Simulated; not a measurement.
# Sc3InN: the cost of one run

Method: DFT LDA, scalar-relativistic, plane waves, PAW.

### 1 The structure to begin with

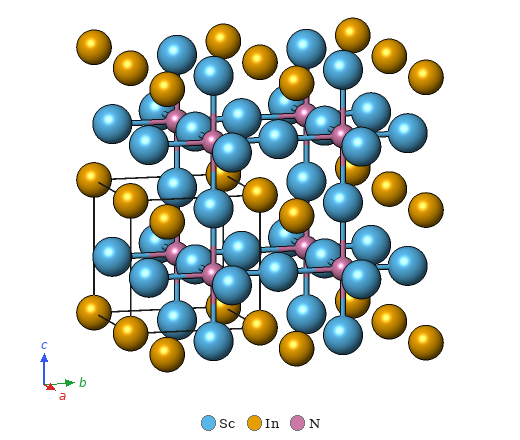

Start, viewed slightly off an axis; scandium blue, indium amber, nitrogen pink. 2×2×2 cells are drawn. Atoms on the faces are drawn again on the opposite ones.

As a file:

```cif
data_structure
_symmetry_space_group_name_H-M 'Pm-3m'
_symmetry_Int_Tables_number 221
_cell_length_a 4.4482
_cell_length_b 4.4482
_cell_length_c 4.4482
_cell_angle_alpha 90.000
_cell_angle_beta 90.000
_cell_angle_gamma 90.000
_cell_volume 88.01
loop_
_atom_site_label
_atom_site_type_symbol
_atom_site_symmetry_multiplicity
_atom_site_Wyckoff_symbol
_atom_site_fract_x
_atom_site_fract_y
_atom_site_fract_z
_atom_site_occupancy
Sc1 Sc 3 c 0.50000 0.50000 0.00000 1
In1 In 1 a 0.00000 0.00000 0.00000 1
N1 N 1 b 0.50000 0.50000 0.50000 1
```

The structure comes from the Crystallography Open Database.

### 2 A first look at the start

Contents of input.yaml:

```yaml
crystal:
  lattice:
    - [4.4482, 0.0, 0.0]
    - [0.0, 4.4482, 0.0]
    - [0.0, 0.0, 4.4482]
  atoms:
    - { symbol: Sc, position: [0.5, 0.5, 0.0] }
    - { symbol: Sc, position: [0.0, 0.5, 0.5] }
    - { symbol: Sc, position: [0.5, 0.0, 0.5] }
    - { symbol: In, position: [0.0, 0.0, 0.0] }
    - { symbol: "N", position: [0.5, 0.5, 0.5] }
basis:
  ecutwfc: 420
kpoints:
  mp_grid: { grid: [4, 4, 4] }
hamiltonian:
  xc: lda
scf:
  occupations: { method: gaussian, width: 0.1 }
output:
  forces: true
  stress: true
  eigenvalues: true
```

The run is started by

```
dft run input.yaml --threads 1 --pin off --max-ram 1228MiB --backend cpu --events-out ev --progress --plain --runs-dir out
```

**Question.** How long does this run take on 1 thread of an Arm CPU, shared host, and how much memory does it need?

About 2.2 s, with a peak of 0.34 GiB.
